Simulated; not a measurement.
# Band structure of RbNO₃ by LDA and PBEsol

RbNO₃ (space group R3m, No. 160), with a = 5.639 Å and c = 10.381 Å. The same cell and path were run with LDA and PBEsol. Each set has its zero at its own valence-band top.

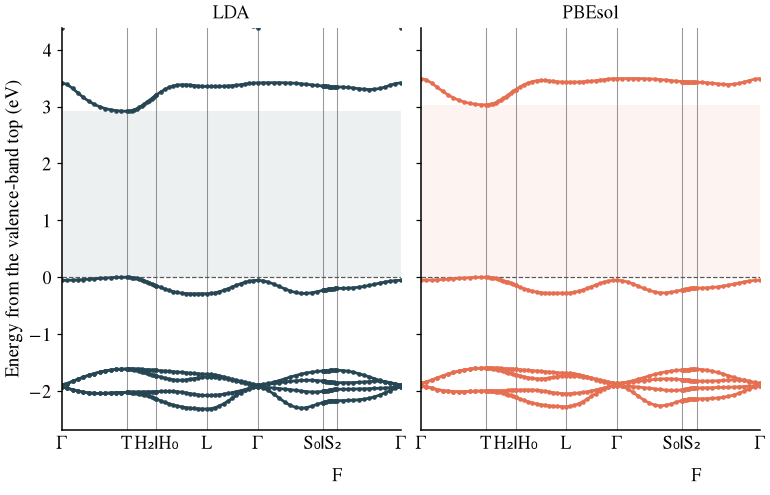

| functional | gap on the path (eV) | smallest vertical gap (eV) | valence top | conduction bottom |
| --- | --- | --- | --- | --- |
| LDA | 2.92 | 2.92 | T | T |
| PBEsol | 3.03 | 3.03 | T | T |

PBEsol gives the widest gap on this path, 3.03 eV, and LDA the narrowest, 2.92 eV: 0.11 eV apart. Both band edges stay at the same points. The run says nothing on whether this crystal structure is the stable one.

Values given without a source come from calculations.

Measured cost of the runs behind these results (SCF, bands and DOS, RbNO3, 5 atoms, k-mesh 6×6×6, cutoff 420 eV, dense mesh 10×10×10), all on 2 threads of Arm Neoverse V1, shared host:

| level | wall time |
| --- | --- |
| PBEsol | 28 s |
| LDA | 28 s |
